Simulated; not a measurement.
# How Ta expands on heating

Ta in the cubic space group Im3̄m, with a = 3.282 Å. Computed with PBEsol phonons from the program in the quasi-harmonic approximation.

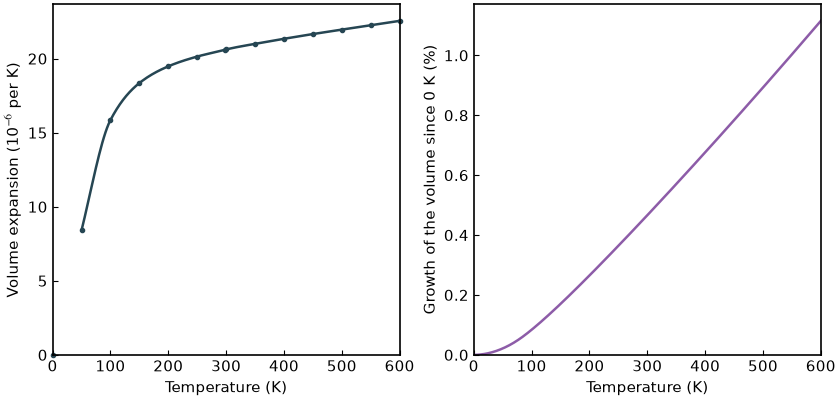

At 300 K the volume grows by 20.6 × 10⁻⁶ per kelvin, which is 6.9 × 10⁻⁶ for a length. From 0 to 600 K the volume grows by 1.12 % in all. The quasi-harmonic approximation behind this lets the phonons depend on the volume and on nothing else, which fails near melting.

The run (DFPT phonons and thermal expansion, PBEsol, Ta, 1 atom, k-mesh 20×20×20, cutoff 487.2 eV, q-mesh 4×4×4) took 7.8 min on 8 threads of Arm Neoverse V2, shared host.
